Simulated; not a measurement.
Molecular dynamics of Mg8O9 (part 1 of 4)

System: Mg8O9 (defect cell, 17 atoms in the cell).
Method: DFT PBE, scalar-relativistic, plane waves, PAW, PAW set soft_1, spin-polarised.

The structure derives from an entry of the Crystallography Open Database. It belongs to a series of runs on one base structure; here: dynamics from the last frame of the run before. Figures and captions count atoms from 1; the log counts them from 0 in places.

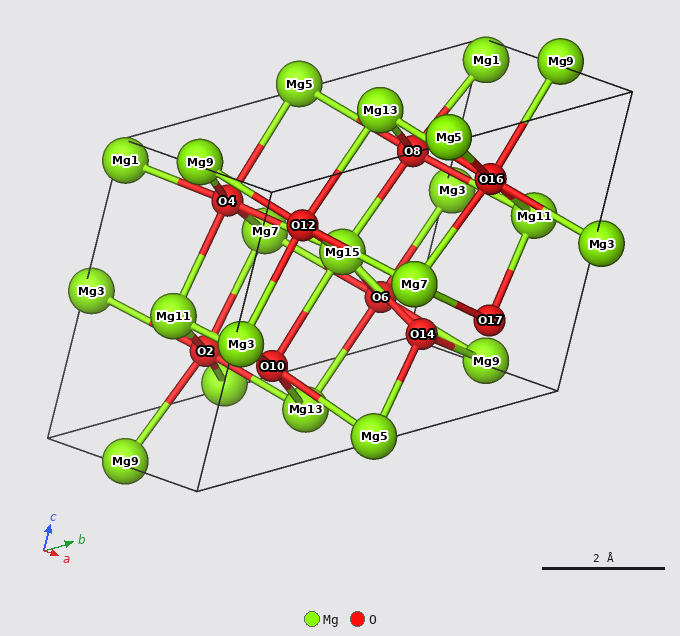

Fig. 1: The structure as given in the input (ball-and-stick view of the cell of the calculation, seen slightly off an axis; atoms are numbered from 1 in the order of the input).

### Summary

- outcome: finished
- mean temperature over the second half: 805 K
- trajectory: 300 steps, 300 fs
- ensemble: nvt_nose_hoover
- temperature in the input: 840.0 K
- time step: 1 fs
- electrons treated: 134
- potential energy (free energy of the electrons) (last step): −20513.4248 eV
- Fermi energy (last step): 8.410 eV
- net moment of the cell (last step): 0.00 μB
- integrated absolute moment (last step): 0.00 μB
- largest force (length of the vector) (last step): 3.041 eV/Å
- hardware: 2 threads of Arm Neoverse V1, 24 GiB of memory available, shared host
- wall time: 32 min (CPU time 64 min)
- peak memory: 0.62 GiB

Warnings of the run: some starting moments were not kept. The input asks for low accuracy. The k-point mesh is coarse for a cell of this size, so the results may not be converged. So short a trajectory is not equilibrated.

### Input
```yaml
accuracy: low
crystal:
  lattice:
    - [0.0, 4.4424, 4.4424]
    - [4.4424, 0.0, 4.4424]
    - [4.4424, 4.4424, 0.0]
  atoms:
    - { symbol: Mg, position: [0.04925664, 0.0012747, -0.06311065] }
    - { symbol: O, position: [0.26795895, 0.27628323, 0.24650957] }
    - { symbol: Mg, position: [-0.02533637, 0.03327331, 0.47682888] }
    - { symbol: O, position: [0.26346752, 0.23119403, 0.7632908] }
    - { symbol: Mg, position: [-0.01663563, 0.49426583, 0.01506777] }
    - { symbol: O, position: [0.26040863, 0.76129653, 0.26258482] }
    - { symbol: Mg, position: [0.01751487, 0.4848953, 0.53310168] }
    - { symbol: O, position: [0.30021001, 0.72932675, 0.76771626] }
    - { symbol: Mg, position: [0.48392797, 0.01381046, 0.00467969] }
    - { symbol: O, position: [0.72374015, 0.2643384, 0.28158236] }
    - { symbol: Mg, position: [0.52009325, 0.03197382, 0.49005631] }
    - { symbol: O, position: [0.74785587, 0.23866108, 0.76462237] }
    - { symbol: Mg, position: [0.50515305, 0.50218066, 0.01774586] }
    - { symbol: O, position: [0.67357659, 0.71067935, 0.22970548] }
    - { symbol: Mg, position: [0.48149079, 0.50656956, 0.53830171] }
    - { symbol: O, position: [0.77995686, 0.74928672, 0.75359353] }
    - { symbol: O, position: [0.83771758, 0.82309594, 0.26638095], spin: 1.0 }
magnetization:
  spin_polarized: true
basis:
  ecutwfc: 420.0
kpoints:
  mp_grid: { grid: [2, 2, 2] }
hamiltonian:
  xc: pbe
  pseudopotentials: { kind: paw, paw: { folder: soft_1 } }
scf:
  occupations: { method: fermi_dirac, width: 0.05 }
  lower_state_search: "off"
md:
  timestep: 1
  n_steps: 300
  ensemble: nvt_nose_hoover
  temperature: 840.0
  initial_velocities: maxwell_boltzmann
  seed: 123118
  nose_hoover: { tau: 200.0, chain_length: 3 }
```

Run as:
```bash
dft run input.yaml --threads 2 --pin off --max-ram 5120MiB --backend cpu --events-out ev --progress --plain --runs-dir out
```

### What the program printed
```
Warning: md: disabling space-group detection — thermal motion breaks the input geometry's symmetry, so no spatial operation reduces the k-mesh or symmetrises the density; time reversal is kept, so that k and −k are solved as one point where they differ and the mesh holds both, and exact exchange and, on two spinor components, a DFT+U term hold to it where the run has them: on two components no moment then forms, and a state that bears one, which a typed moment (crystal.atoms[].spin; refused beside efield: under a hybrid functional) reaches, can lie lower, under hf by electronvolts; crystal.symmetry.detect: false (a key that needs symmetry detection or time reversal refuses this as the deck is read) with time_reversal: false beside it drops time reversal too
Engine: dft, aarch64-unknown-linux-gnu
Pseudopotentials: kind: paw
Pseudopotential: Mg, paw, valence charge 10, recommended cutoff 420 eV (normal), [file]
Pseudopotential: O, paw, valence charge 6, recommended cutoff 420 eV (normal), [file]
Functional definition: PBE
  parameter kappa = 0.804
  parameter beta = 0.06672455060314922
  exchange = pbe_x(kappa = kappa, mu = beta*pi^2/3)
  correlation = pbe_c(beta = beta)
Crystal: 17 atoms, lattice volume = 175.341 Å³
Basis set: ecut = 420 eV, 3479 PW (Γ), exchange–correlation on 90×90×90 points (8 copies of the dense FFT grid, shifted against one another)
Bands: 85, of which v1, the nominal top of the filled ones, is band 67 counted from 1 (66 counted from 0)
Symmetry: 1 space group operations
k-points: 8
Non-local potential: Mg, projectors of the file, l = 0: 3, l = 1: 2, l = 2: 1
Non-local potential: O, projectors of the file, l = 0: 2, l = 1: 2, l = 2: 1
PAW form: soft (Blöchl's): semilocal exchange-correlation on the pseudo side does not see the compensation charge
PAW one-centre angular grid: Mg, 110 points (default); XC on 64 Gauss nodes
PAW one-centre angular grid: O, 110 points (default); XC on 64 Gauss nodes
Initial density: superposition of atomic densities (chi_scale 0.1, normalization cell, long waves kept (reshape's long-wave potential 0.13 eV rms))
Starting moments: Σ|m| = 1 μB on 1 of 17 sites
Initial wavefunctions: pseudopotential atomic-orbital guess
Functional: x = pbe(κ = 0.804, μ = 0.2195149727645171), c = pbe(β = 0.06672455060314922)
SCF iter   1: F=—  HF=-20515.606952 eV  |F-HF|=—  |Δ(HF+E_count)|=         —  Δρ=5.43e-2 (↑5.43e-2 ↓4.34e-2)  dr2=1.01e1  dr2_m=5.89e-1  M=0.002 μB ∫|m|=0.317 μB  β_m=0.30  ethr=3.10e-3  ⟨swp⟩=6.0  Hψ=5775  notcnv=0  defer=34
preconditioner: auto → Resta (q_TF=auto, 2.609 Å⁻¹)  ε∞=3.7  [insulator: Δε(μ)=0.493 eV  Ē_g=14.371 eV  σ=0.050 eV  W_gap=0.99  n_scr=58 (ndim 8)  ℏωp=23.5 eV  f_vac=0.000  D(μ)=0.06/eV (n_scr^D=0)  ε∞_Penn≈3.7]
spin=Collinear: Resta preconditioning applied to the charge; magnetization (m = ρ↑ − ρ↓) channel mixes plain (no charge-response kernel on spin).
SCF iter   2: F=—  HF=-20514.255307 eV  |F-HF|=—  |Δ(HF+E_count)|=    1.35e0  Δρ=3.48e-2 (↑3.48e-2 ↓3.19e-2)  dr2=4.22e0  dr2_m=3.37e-1  M=0.000 μB ∫|m|=0.251 μB  β_m=0.30  ethr=3.10e-3  ⟨swp⟩=2.1  Hψ=2087  notcnv=0  defer=168
SCF iter   3: F=—  HF=-20513.792350 eV  |F-HF|=—  |Δ(HF+E_count)|=   4.63e-1  Δρ=1.78e-2 (↑1.33e-2 ↓1.78e-2)  dr2=6.05e-1  dr2_m=1.86e-1  M=0.000 μB ∫|m|=0.209 μB  β_m=0.30  ethr=3.10e-3  ⟨swp⟩=2.7  Hψ=2197  notcnv=0  defer=168
SCF iter   4: F=—  HF=-20513.856592 eV  |F-HF|=—  |Δ(HF+E_count)|=   6.42e-2  Δρ=9.69e-3 (↑8.21e-3 ↓9.69e-3)  dr2=6.82e-2  dr2_m=1.06e-1  M=0.000 μB ∫|m|=0.168 μB  β_m=0.30  ethr=4.52e-4  ⟨swp⟩=2.2  Hψ=2207  notcnv=0  defer=166
SCF iter   5: F=—  HF=-20513.878948 eV  |F-HF|=—  |Δ(HF+E_count)|=   2.24e-2  Δρ=6.71e-3 (↑6.71e-3 ↓6.37e-3)  dr2=1.67e-2  dr2_m=6.15e-2  M=0.000 μB ∫|m|=0.138 μB  β_m=0.30  ethr=5.09e-5  ⟨swp⟩=2.1  Hψ=1929  notcnv=0  defer=164
SCF iter   6: F=—  HF=-20513.895972 eV  |F-HF|=—  |Δ(HF+E_count)|=   1.70e-2  Δρ=4.96e-3 (↑4.96e-3 ↓4.69e-3)  dr2=2.67e-3  dr2_m=3.63e-2  M=0.000 μB ∫|m|=0.114 μB  β_m=0.30  ethr=1.24e-5  ⟨swp⟩=2.0  Hψ=2359  notcnv=0  defer=164
SCF iter   7: F=—  HF=-20513.904586 eV  |F-HF|=—  |Δ(HF+E_count)|=   8.61e-3  Δρ=3.69e-3 (↑3.69e-3 ↓3.68e-3)  dr2=3.14e-4  dr2_m=2.17e-2  M=0.000 μB ∫|m|=0.095 μB  β_m=0.30  ethr=1.99e-6  ⟨swp⟩=2.0  Hψ=1756  notcnv=0  defer=164
Mixer restart at iter 7: flushing history
spin-set hold released at iteration 7 (site moments contracting): the magnetisation degrees of freedom join the quasi-Newton model from the next iteration; the mixer history was flushed
SCF iter   8: F=—  HF=-20513.908656 eV  |F-HF|=—  |Δ(HF+E_count)|=   4.07e-3  Δρ=2.87e-3 (↑2.86e-3 ↓2.87e-3)  dr2=1.81e-4  dr2_m=1.32e-2  M=0.000 μB ∫|m|=0.079 μB  β_m=0.63  ethr=2.34e-7  ⟨swp⟩=2.0  Hψ=1756  notcnv=0  defer=164
SCF iter   9: F=—  HF=-20513.915309 eV  |F-HF|=—  |Δ(HF+E_count)|=   6.65e-3  Δρ=4.93e-4 (↑4.93e-4 ↓4.07e-4)  dr2=2.92e-5  dr2_m=3.21e-4  M=-0.000 μB ∫|m|=0.020 μB  β_m=0.82  ethr=1.35e-7  ⟨swp⟩=3.0  Hψ=2846  notcnv=0  defer=164
SCF iter  10: F=—  HF=-20513.915739 eV  |F-HF|=—  |Δ(HF+E_count)|=   4.30e-4  Δρ=2.91e-4 (↑1.47e-4 ↓2.91e-4)  dr2=1.95e-4  dr2_m=3.06e-5  M=-0.000 μB ∫|m|=0.006 μB  β_m=0.77  ethr=2.18e-8  ⟨swp⟩=3.0  Hψ=2150  notcnv=0  defer=164
SCF iter  11: F=—  HF=-20513.915736 eV  |F-HF|=—  |Δ(HF+E_count)|=   2.70e-6  Δρ=1.55e-4 (↑1.55e-4 ↓7.51e-5)  dr2=5.96e-5  dr2_m=7.27e-6  M=-0.000 μB ∫|m|=0.003 μB  β_m=0.68  ethr=2.18e-8  ⟨swp⟩=2.9  Hψ=1857  notcnv=0  defer=164
SCF iter  12: F=—  HF=-20513.915739 eV  |F-HF|=—  |Δ(HF+E_count)|=   3.11e-6  Δρ=4.43e-5 (↑4.38e-5 ↓4.43e-5)  dr2=6.59e-6  dr2_m=1.20e-6  M=-0.000 μB ∫|m|=0.001 μB  β_m=0.60  ethr=2.18e-8  ⟨swp⟩=2.0  Hψ=1765  notcnv=0  defer=164
SCF iter  13: F=—  HF=-20513.915739 eV  |F-HF|=—  |Δ(HF+E_count)|=   4.16e-7  Δρ=1.28e-5 (↑1.28e-5 ↓1.17e-5)  dr2=1.49e-7  dr2_m=1.98e-7  M=-0.000 μB ∫|m|=0.000 μB  β_m=0.76  ethr=4.92e-9  ⟨swp⟩=2.0  Hψ=1756  notcnv=0  defer=164
iter 14 did not close the SCF: its close was put off for a magnetic moment that had not settled (scf_convergence_deferred on its scf_iter line)
SCF iter  14: F=-20513.915739 eV  HF=-20513.915739 eV  |F-HF|=3.78e-8  |Δ(HF+E_count)|=   2.20e-7  Δρ=4.73e-6 (↑4.00e-6 ↓4.73e-6)  dr2=5.74e-8  dr2_m=1.28e-8  M=-0.000 μB ∫|m|=0.000 μB  β_m=0.68  ethr=7.46e-11  ⟨swp⟩=4.0  Hψ=3616  notcnv=0
iter 15 did not close the SCF: its close was put off for a magnetic moment that had not settled (scf_convergence_deferred on its scf_iter line)
SCF iter  15: F=-20513.915739 eV  HF=-20513.915739 eV  |F-HF|=1.49e-10  |Δ(HF+E_count)|=  6.95e-10  Δρ=8.43e-7 (↑8.43e-7 ↓7.30e-7)  dr2=1.20e-9  dr2_m=7.54e-10  M=-0.000 μB ∫|m|=0.000 μB  β_m=0.73  ethr=4.28e-11  ⟨swp⟩=2.0  Hψ=3658  notcnv=0
iter 16 did not close the SCF: its close was put off for a magnetic moment that had not settled (scf_convergence_deferred on its scf_iter line)
SCF iter  16: F=-20513.915739 eV  HF=-20513.915739 eV  |F-HF|=1.46e-11  |Δ(HF+E_count)|=  5.46e-10  Δρ=3.97e-7 (↑3.97e-7 ↓3.71e-7)  dr2=2.63e-10  dr2_m=1.64e-10  M=0.000 μB ∫|m|=0.000 μB  β_m=0.81  ethr=1.00e-12  ⟨swp⟩=1.0  Hψ=3180  notcnv=0
SCF iter  17: F=-20513.915739 eV  HF=-20513.915739 eV  |F-HF|=3.27e-11  |Δ(HF+E_count)|=  1.46e-10  Δρ=1.87e-7 (↑1.56e-7 ↓1.87e-7)  dr2=7.96e-11  dr2_m=2.69e-11  M=0.000 μB ∫|m|=0.000 μB  ethr=1.00e-12  ⟨swp⟩=1.0  Hψ=3180  notcnv=0
WARN: the starting moments were not kept: the SCF closed with an absolute magnetisation of 5.3e-6 μB, where they sum to 1 μB in size (1 site). That is at most 0.1 of that sum. Measured as dr2_m measures the in/out step, that magnetisation stands 1.1e-11 eV from none, at or under the dr2_threshold of 1.0e-7 eV: it is no larger than a step whose dr2_m would equal this threshold. The system may hold no moment; this SCF shows only that its start led to no more than that. To try another start: raise the starting moments (crystal.atoms[].spin, magnetization.per_species, magnetization.initial_magnetization, or on a non-collinear deck that types none of these the spinor_matrix: blocks that start its atoms; where the total moment is fixed, keep their sum and leave initial_magnetization as it is; typed ones take the place of any that the run laid by itself, positive ones on a crystal's lanthanoids without a Hubbard term where scf.initial_density.shell_occupations: [] is typed) or, if the notice of its spin-set hold's release reads "site moments contracting" or "site moments show no strong build", lengthen the hold (scf.mixing.spin_hold: { on: { confirm: 4 } }). Each may lead to a state that holds a moment. A second SCF, from the converged charge density, with the starting moments and any scf.initial_density.shell_occupations laid on it anew, would have followed, and was not run: the deck does not ask for one (magnetization.retry_lost_moments is false, the default). To let it run, set magnetization.retry_lost_moments: true and run the deck again, where that key's refused combinations let it; where memory then withholds it, that run's warning says so.
SCF 1 converged in 17 iterations: F = -20513.915739 eV  dr2 = 7.96e-11
  greatest PAW one-centre occupation: 1.000 electrons in one spin orbital (limit 2), on the Mg atom at site 0 (counted from 0), in its partial waves of l = 0
md step     0: t =     0.00 fs  T =   840.0 K  F+E_penalty+E_count = -20513.91573915 eV  E_kin = 1.737254 eV  conserved = -20512.17848477 eV  (17 SCF iters)
Initial density: handed on by an earlier stage of this run
Starting moments: Σ|m| = 1 μB on 1 of 17 sites; this step starts from the density that it was given
Initial wavefunctions: those handed on with the density
iter 1 solved again at ethr=4.12e-6 eV; its pass at ethr=3.10e-3 eV (dr2=5.53e-3 eV) is discarded
SCF iter   1: F=—  HF=-20513.914489 eV  |F-HF|=—  |Δ(HF+E_count)|=         —  Δρ=1.43e-3 (↑1.43e-3 ↓1.26e-3)  dr2=5.60e-3  dr2_m=4.71e-4  M=0.000 μB ∫|m|=0.003 μB  β_m=0.30  ethr=4.12e-6  ⟨swp⟩=2.4  Hψ=5122  notcnv=0
preconditioner: auto → Resta (q_TF=auto, 2.609 Å⁻¹)  ε∞=3.6  [insulator: Δε(μ)=1.813 eV  Ē_g=14.656 eV  σ=0.050 eV  W_gap=1.00  n_scr=58 (ndim 8)  ℏωp=23.5 eV  f_vac=0.000  D(μ)=0.00/eV (n_scr^D=0)  ε∞_Penn≈3.6]
spin=Collinear: Resta preconditioning applied to the charge; magnetization (m = ρ↑ − ρ↓) channel mixes plain (no charge-response kernel on spin).
[...]
the starting moments were not kept: the SCF closed with an absolute magnetisation of 8.3e-6 μB, where they sum to 1 μB in size (1 site). That is at most 0.1 of that sum. Measured as dr2_m measures the in/out step, that magnetisation stands 4.3e-11 eV from none, at or under the dr2_threshold of 1.0e-7 eV: it is no larger than a step whose dr2_m would equal this threshold.
md step     1: t =     1.00 fs  T =   839.2 K  F+E_penalty+E_count = -20513.91401097 eV  E_kin = 1.735590 eV  conserved = -20512.17842119 eV  (9 SCF iters)
[... from here on the SCF iterations and repeated set-up lines of each step are left out, up to the last step ...]
md step     2: t =     2.00 fs  T =   840.9 K  F+E_penalty+E_count = -20513.91742487 eV  E_kin = 1.739041 eV  conserved = -20512.17838389 eV  (9 SCF iters)
md step     3: t =     3.00 fs  T =   845.3 K  F+E_penalty+E_count = -20513.92657670 eV  E_kin = 1.748185 eV  conserved = -20512.17839179 eV  (9 SCF iters)
md step     4: t =     4.00 fs  T =   852.4 K  F+E_penalty+E_count = -20513.94138198 eV  E_kin = 1.762914 eV  conserved = -20512.17846730 eV  (8 SCF iters)
md step     5: t =     5.00 fs  T =   861.7 K  F+E_penalty+E_count = -20513.96074963 eV  E_kin = 1.782112 eV  conserved = -20512.17863503 eV  (8 SCF iters)
md step     6: t =     6.00 fs  T =   871.9 K  F+E_penalty+E_count = -20513.98224511 eV  E_kin = 1.803321 eV  conserved = -20512.17891687 eV  (8 SCF iters)
md step     7: t =     7.00 fs  T =   881.2 K  F+E_penalty+E_count = -20514.00182151 eV  E_kin = 1.822484 eV  conserved = -20512.17932235 eV  (8 SCF iters)
md step     8: t =     8.00 fs  T =   886.7 K  F+E_penalty+E_count = -20514.01375194 eV  E_kin = 1.833890 eV  conserved = -20512.17983528 eV  (8 SCF iters)
md step     9: t =     9.00 fs  T =   885.1 K  F+E_penalty+E_count = -20514.01097113 eV  E_kin = 1.830531 eV  conserved = -20512.18039530 eV  (9 SCF iters)
```
